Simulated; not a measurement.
## Run report: Cu, single-point calculation

- system: Cu (6 atoms in the cell)
- method: DFT, PBE, plane waves, PAW, no spin polarisation

The structure derives from an entry of the Crystallography Open Database. Figures and captions count atoms from 1; the log counts them from 0 in places.

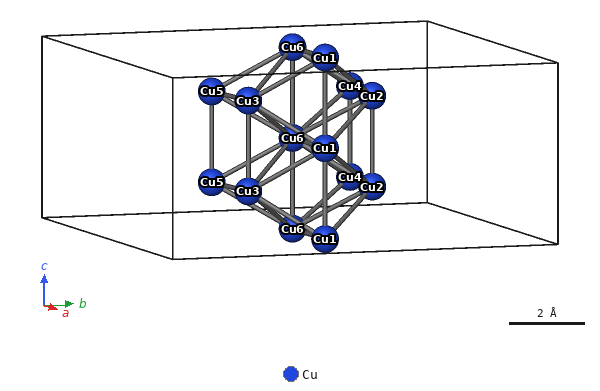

**Figure 1.** The input geometry (ball-and-stick view of the 2 repeat of the cell, with the vacuum cut short, seen slightly off an axis; atoms are numbered from 1 in the order of the input).

## The input
```yaml
crystal:
  lattice:
    - [12.8, 0.0, 0.0]
    - [0.0, 12.9, 0.0]
    - [0.0, 0.0, 2.4420926157]
  atoms:
    - { symbol: Cu, position: [0.6422912649, 0.5, 0.0] }
    - { symbol: Cu, position: [0.5485603149, 0.6359815986, 0.5] }
    - { symbol: Cu, position: [0.5485603149, 0.3640184014, 0.5] }
    - { symbol: Cu, position: [0.3621666224, 0.6517445323, 0.5] }
    - { symbol: Cu, position: [0.3621666224, 0.3482554677, 0.5] }
    - { symbol: Cu, position: [0.435996281, 0.5, 1.0] }
basis:
  ecutwfc: 420
kpoints:
  mp_grid: { grid: [1, 1, 21] }
hamiltonian:
  xc: pbe
scf:
  occupations: { method: gaussian, width: 0.05 }
  eigensolver: { kind: davidson }
output:
  forces: true
  eigenvalues: true
  stress: true
```

Run on 4 threads of Arm Neoverse V2, 24 GiB of memory available, shared host.

Command:
```bash
dft run input.yaml --threads 4 --pin off --max-ram 11264MiB --backend cpu --events-out ev --progress --plain --runs-dir out
```

## What the program printed
```
Engine: dft, aarch64-unknown-linux-gnu
Pseudopotentials: kind: paw
Pseudopotential: Cu, paw, valence charge 19, recommended cutoff 420 eV (normal), Cu.paw
Functional definition: PBE
  parameter kappa = 0.804
  parameter beta = 0.06672455060314922
  exchange = pbe_x(kappa = kappa, mu = beta*pi^2/3)
  correlation = pbe_c(beta = beta)
Crystal: 6 atoms, lattice volume = 403.238 Å³
Basis set: ecut = 420 eV, 7829 PW (Γ), exchange–correlation on 180×180×36 points (8 copies of the dense FFT grid, shifted against one another)
Bands: 69, of which v1, the nominal top of the filled ones, is band 57 counted from 1 (56 counted from 0)
Symmetry: 4 space group operations
Space group: Pmm2 (ITA 25), of the structure as read, at distance tolerance 7.4e-5 Å
k-points: 11 of 21
Non-local potential: Cu, projectors of the file, l = 0: 3, l = 1: 2, l = 2: 3, l = 3: 1
PAW form: soft (Blöchl's): semilocal exchange-correlation on the pseudo side does not see the compensation charge
PAW one-centre angular grid: Cu, 590 points (default); XC on 64 Gauss nodes
Initial density: superposition of atomic densities (neutral atoms: chi_scale 0, normalization atom), corrected by the library's trained network
Initial wavefunctions: pseudopotential atomic-orbital guess
Functional: x = pbe(κ = 0.804, μ = 0.2195149727645171), c = pbe(β = 0.06672455060314922)
SCF iter   1: F=—  HF=-39745.991147 eV  |F-HF|=—  |Δ(HF+E_count)|=         —  Δρ=2.92e-3  dr2=8.95e-2  ethr=1.77e-3  ⟨swp⟩=16.0  Hψ=3793  notcnv=0
preconditioner: auto → LDOS  [insulator: Δε(μ)=0.070 eV  Ē_g=6.758 eV  σ=0.050 eV  W_gap=0.58  n_scr=68 (ndim 8)  ℏωp=15.0 eV  f_vac=0.731  D(μ)=3.59/eV (n_scr^D=20)  ε∞_Penn≈5.9  β→1.0]
SCF iter   2: F=—  HF=-39745.993804 eV  |F-HF|=—  |Δ(HF+E_count)|=   2.66e-3  Δρ=5.21e-3  dr2=7.89e-2  ethr=7.85e-5  ⟨swp⟩=7.3  Hψ=2220  notcnv=0  defer=9
SCF iter   3: F=—  HF=-39745.992858 eV  |F-HF|=—  |Δ(HF+E_count)|=   9.46e-4  Δρ=5.05e-3  dr2=6.10e-2  ethr=6.92e-5  ⟨swp⟩=4.0  Hψ=2266  notcnv=0
automatic band count: iteration 3 solves 66 bands in place of 69: the levels show a gap, and the empty bands left out lie too high to hold charge; the band table lists the bands solved (type scf.n_extra_bands for more)
SCF iter   4: F=—  HF=-39745.983944 eV  |F-HF|=—  |Δ(HF+E_count)|=   8.91e-3  Δρ=3.29e-3  dr2=2.75e-2  ethr=5.35e-5  ⟨swp⟩=2.0  Hψ=1382  notcnv=0
SCF iter   5: F=—  HF=-39745.980571 eV  |F-HF|=—  |Δ(HF+E_count)|=   3.37e-3  Δρ=1.08e-3  dr2=3.75e-3  ethr=2.41e-5  ⟨swp⟩=4.0  Hψ=1825  notcnv=0  defer=33
automatic band count: iteration 5 solves 69 bands in place of 66: the levels no longer show a gap clear of their residuals, so the SCF keeps every band
SCF iter   6: F=—  HF=-39745.980046 eV  |F-HF|=—  |Δ(HF+E_count)|=   5.25e-4  Δρ=4.66e-4  dr2=5.77e-4  ethr=3.29e-6  ⟨swp⟩=5.4  Hψ=1867  notcnv=0  defer=15
SCF iter   7: F=—  HF=-39745.980076 eV  |F-HF|=—  |Δ(HF+E_count)|=   2.99e-5  Δρ=3.45e-4  dr2=3.36e-4  ethr=5.06e-7  ⟨swp⟩=8.8  Hψ=1503  notcnv=0  defer=3
SCF iter   8: F=—  HF=-39745.980062 eV  |F-HF|=—  |Δ(HF+E_count)|=   1.44e-5  Δρ=1.97e-4  dr2=1.08e-4  ethr=2.95e-7  ⟨swp⟩=3.3  Hψ=1645  notcnv=0  defer=3
SCF iter   9: F=—  HF=-39745.980049 eV  |F-HF|=—  |Δ(HF+E_count)|=   1.25e-5  Δρ=1.02e-4  dr2=2.89e-5  ethr=9.45e-8  ⟨swp⟩=3.3  Hψ=1533  notcnv=0  defer=3
SCF iter  10: F=—  HF=-39745.980066 eV  |F-HF|=—  |Δ(HF+E_count)|=   1.65e-5  Δρ=5.22e-5  dr2=9.86e-6  ethr=2.53e-8  ⟨swp⟩=2.5  Hψ=1407  notcnv=0  defer=2
SCF iter  11: F=—  HF=-39745.980068 eV  |F-HF|=—  |Δ(HF+E_count)|=   1.81e-6  Δρ=2.98e-5  dr2=4.01e-6  ethr=8.65e-9  ⟨swp⟩=3.2  Hψ=1523  notcnv=0  defer=2
SCF iter  12: F=—  HF=-39745.980067 eV  |F-HF|=—  |Δ(HF+E_count)|=   2.28e-7  Δρ=1.10e-5  dr2=8.11e-7  ethr=3.52e-9  ⟨swp⟩=3.2  Hψ=1460  notcnv=0  defer=2
SCF iter  13: F=—  HF=-39745.980068 eV  |F-HF|=—  |Δ(HF+E_count)|=   7.46e-8  Δρ=7.73e-6  dr2=2.36e-7  ethr=7.11e-10  ⟨swp⟩=3.4  Hψ=1704  notcnv=0  defer=2
SCF iter  14: F=-39745.980067 eV  HF=-39745.980068 eV  |F-HF|=5.77e-8  |Δ(HF+E_count)|=   5.33e-9  Δρ=3.94e-6  dr2=6.76e-8  ethr=2.07e-10  ⟨swp⟩=3.2  Hψ=1583  notcnv=0  defer=2
SCF 1 converged in 14 iterations: F = -39745.980067 eV  dr2 = 6.76e-8
  Residual-converged pass: ⟨swp⟩=4.0  Hψ=1928  notcnv=0  max |occ|·‖R‖ = 6.7e-6 eV (tolerance 6.7e-6 eV)  dr2=7.26e-8  dr2_onsite=1.31e-8  max |Δocc| = 2.2e-10
  greatest PAW one-centre occupation: 1.000 electrons in one spin orbital (limit 2), on the Cu atom at site 4 (counted from 0), in its partial waves of l = 0
```

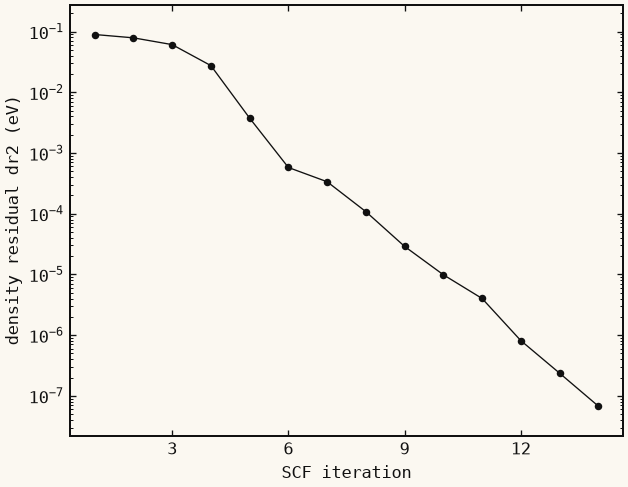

**Figure 2.** Convergence of the self-consistent field: density residual dr2 against the SCF iteration. The residual falls at every step.

```
SCF converged after 14 iterations
Free energy (F): -39745.980067 eV
Harris-Foulkes:  -39745.980068 eV  (|F-HF|=5.77e-8)
Internal energy: -39745.975008 eV  (E = F + TS)
E sigma→0 (E₀):  -39745.977538 eV
Entropy (-TS):   -0.005059 eV (-0.843 meV/atom)
Fermi energy:    -0.685549 eV
--- Per-component energies (eV) ---
  E_band       = -4091.858394
  E_kinetic    = 1798.833233
  E_local      = -103621.209825  (includes V_loc(G=0)·N_el)
  E_nonlocal   = 2362.889838
  E_hartree    = 49400.275018
  E_xc         = -528.142326
  E_vxc        = -680.578562  (∫ρ·V_xc dr)
  E_paw        = -9999.531390  (= ΣΔE_a)
  E_vpaw       = -2752.370345  (= ΣTr[D̂ρ^β])
  E_aug_tail   = 0.001739  (compensation charges beyond the density's cutoff)
  E_ewald      = 20840.908706
  E_smearing   = -0.005059  (= −TS)
  E_closure    = -0.000000  (closes the sum)
  Σ components = -39745.980067   (vs F -39745.980067, Δ=0.00e0)
--- Forces (eV/Å), atoms counted from 1 ---
  atom   1  Cu    -0.00809840     0.00000000     0.00000000
  atom   2  Cu    -0.00390768    -0.00390170     0.00000000
  atom   3  Cu    -0.00390768     0.00390170     0.00000000
  atom   4  Cu     0.01033119     0.00168892     0.00000000
  atom   5  Cu     0.01033119    -0.00168892     0.00000000
  atom   6  Cu    -0.00483433     0.00000000     0.00000000
  max |Σ_I F_I| component: 8.57e-5 eV/Å
--- Stress (GPa, compression-positive) ---
       -0.021207       0.000000       0.000000
        0.000000      -0.008918       0.000000
        0.000000       0.000000       0.027740
  P = ⅓ Tr σ = -0.0008 GPa (-0.008 kbar)
--- Band table (eV; the first three rows and the last of 11) ---
  k-point 0: bands = ["-113.1521", "-112.8531", "-112.8283", "-112.8269", "-112.6196", "-112.6196", "-70.5572", "-70.4997", "-70.4843", "-70.2731", "-70.2603", "-70.2296", "-70.2126", "-70.2103", "-70.1906", "-70.1702", "-70.1513", "-70.1389", "-70.0262", "-70.0250", "-70.0163", "-70.0161", "-69.9310", "-69.9307", "-8.2793", "-6.1496", "-5.9825", "-5.0766", "-4.9208", "-4.6379", "-4.2863", "-4.0067", "-3.7688", "-3.6063", "-3.5861", "-3.5411", "-3.2711", "-3.2472", "-3.1154", "-3.0592", "-2.9281", "-2.8792", "-2.7618", "-2.7209", "-2.6234", "-2.5295", "-2.4585", "-2.3386", "-2.3202", "-2.2854", "-2.2745", "-2.1422", "-2.1243", "-2.0329", "-2.0135", "-1.9457", "-1.9072", "-1.5348", "-0.9992", "-0.7261", "0.5787", "1.0210", "1.2816", "2.3186", "3.3100", "3.7065", "3.9082", "4.4127", "4.4208"]
  k-point 1: bands = ["-113.1519", "-112.8529", "-112.8281", "-112.8268", "-112.6194", "-112.6194", "-70.5570", "-70.5019", "-70.4841", "-70.2755", "-70.2599", "-70.2291", "-70.2148", "-70.2124", "-70.1905", "-70.1698", "-70.1512", "-70.1389", "-70.0260", "-70.0248", "-70.0184", "-70.0182", "-69.9308", "-69.9306", "-8.2208", "-6.0959", "-5.9302", "-5.0353", "-4.8775", "-4.5976", "-4.2653", "-4.0020", "-3.7599", "-3.6102", "-3.5698", "-3.5322", "-3.2980", "-3.2861", "-3.0813", "-3.0778", "-2.9368", "-2.9165", "-2.7960", "-2.7064", "-2.5945", "-2.5164", "-2.4892", "-2.3697", "-2.3254", "-2.3049", "-2.2747", "-2.1698", "-2.1575", "-2.0629", "-2.0387", "-1.9787", "-1.9650", "-1.4161", "-0.9090", "-0.6540", "0.6866", "1.1090", "1.3774", "2.3828", "3.3651", "3.7626", "3.9723", "4.4706", "4.4804"]
  k-point 2: bands = ["-113.1513", "-112.8522", "-112.8276", "-112.8263", "-112.6189", "-112.6188", "-70.5563", "-70.5082", "-70.4835", "-70.2824", "-70.2587", "-70.2282", "-70.2208", "-70.2182", "-70.1904", "-70.1688", "-70.1510", "-70.1389", "-70.0254", "-70.0247", "-70.0244", "-70.0242", "-69.9302", "-69.9300", "-8.0473", "-5.9397", "-5.7785", "-4.9159", "-4.7555", "-4.4861", "-4.1984", "-3.9898", "-3.7402", "-3.6343", "-3.5211", "-3.5012", "-3.3684", "-3.3293", "-3.1435", "-3.0577", "-2.9819", "-2.9521", "-2.8483", "-2.6965", "-2.6041", "-2.5223", "-2.4770", "-2.4656", "-2.4081", "-2.3390", "-2.2639", "-2.2436", "-2.1884", "-2.1500", "-2.0670", "-2.0637", "-2.0122", "-1.1741", "-0.6744", "-0.4538", "0.9878", "1.3611", "1.6496", "2.5721", "3.5302", "3.9309", "4.1624", "4.6439", "4.6584"]
  k-point 10: bands = ["-113.1433", "-112.8430", "-112.8196", "-112.8196", "-112.6109", "-112.6108", "-70.5957", "-70.5468", "-70.4752", "-70.3711", "-70.3129", "-70.3084", "-70.2150", "-70.2095", "-70.2083", "-70.1499", "-70.1481", "-70.1463", "-70.1109", "-70.1100", "-70.0182", "-70.0175", "-69.9227", "-69.9225", "-5.0312", "-4.9515", "-4.8272", "-4.5262", "-4.3401", "-4.2912", "-4.2199", "-3.8294", "-3.8102", "-3.6628", "-3.6106", "-3.4501", "-3.2973", "-3.2068", "-3.1562", "-2.9204", "-2.6297", "-2.5644", "-2.5114", "-2.4569", "-2.4501", "-2.4234", "-2.4065", "-2.3824", "-2.2644", "-2.1746", "-2.0676", "-1.9866", "-1.8785", "-1.7528", "-0.3085", "0.4775", "0.6988", "1.4521", "2.4633", "3.3841", "3.5518", "4.4749", "5.2985", "5.6685", "5.9264", "6.7705", "6.9600", "7.3198", "7.8243"]
```

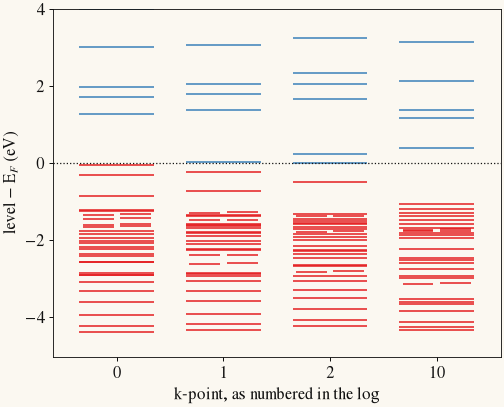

**Figure 3.** Kohn–Sham levels near the Fermi level (dotted) at the few k-points that the log prints; levels within 0.02 eV of each other stand side by side. The system is metallic on the full mesh.

## Key numbers

- outcome: converged
- electrons treated: 114
- free energy: −39745.9801 eV
- Fermi energy: −0.686 eV
- gap on the k-point mesh: none (metallic)
- largest force (length of the vector): 0.010 eV/Å
- wall time: 21 s (CPU time 81 s)
- peak memory: 0.94 GiB

## Remarks

Settings chosen away from the usual ones: scf.eigensolver.kind set to davidson.
